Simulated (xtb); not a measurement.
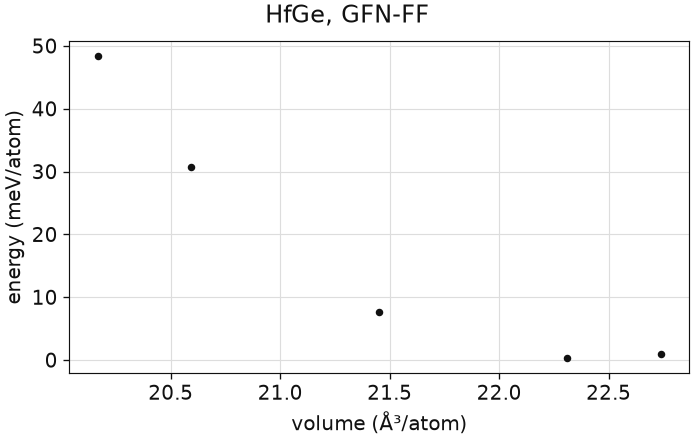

Plotted: energy against volume for HfGe, space group Pm-3m (No. 221) (cell built by us, not taken from a database).

Structure:
```cif
data_structure
_symmetry_space_group_name_H-M 'P 1'
_symmetry_Int_Tables_number 1
_cell_length_a 3.5008
_cell_length_b 3.5008
_cell_length_c 3.5008
_cell_angle_alpha 90.000
_cell_angle_beta 90.000
_cell_angle_gamma 90.000
_cell_volume 42.91
loop_
_atom_site_label
_atom_site_type_symbol
_atom_site_fract_x
_atom_site_fract_y
_atom_site_fract_z
_atom_site_occupancy
Hf1 Hf 0.00000 0.00000 0.00000 1
Ge1 Ge 0.50000 0.50000 0.50000 1
```

Calculation (xtb 6.7.1): interatomic potential or force field; energies at scaled volumes of the given cell, shape and fractions fixed, counted from the fit's minimum, third-order Birch-Murnaghan fit.

- method: GFN-FF
- potentials: GFN FF

The points at volume 21.02 Å³/atom and 21.88 Å³/atom are left out of the plot. What values does the calculation give there?

```json
{"volume (Å³/atom)": "21.02", "energy (meV/atom)": "16.98"}
{"volume (Å³/atom)": "21.88", "energy (meV/atom)": "2.00"}
```

Keep in mind: periodic GFN-FF energy per atom depends on the supercell.

Run time: the xtb run behind this took 0.35 s on one thread of Arm Neoverse N1. Command: `xtb POSCAR --gfnff --grad`. The host was shared, so the time is rough.
